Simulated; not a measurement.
# Band structure of HfCl

A single layer of HfCl with a hexagonal cell, 5.8 Å from its lowest to its highest nuclei, with a = 3.397 Å in the plane. The bands below were taken from a PBE calculation by the program (a plane-wave cutoff of 420 eV and 9 × 9 × 1 k-points). Zero is the Fermi level.

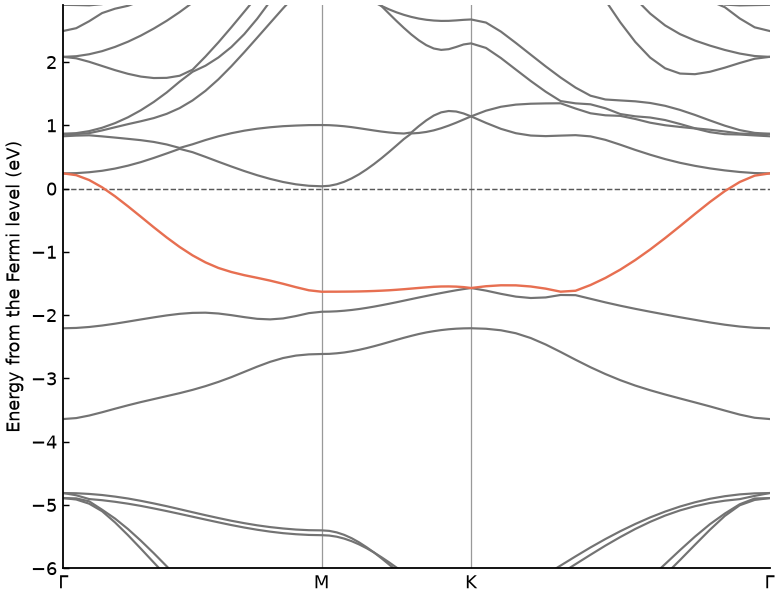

One band crosses the Fermi level on these lines, so there is no gap. It runs from −1.63 eV at M to 0.24 eV at Γ. Spin–orbit coupling is left out.

Cost of the run (SCF and bands, PBE, HfCl, 4 atoms, k-mesh 9×9×1, cutoff 420 eV): 2.3 s of wall time on 4 threads of Intel Xeon Platinum 8559C (Emerald Rapids), shared host.
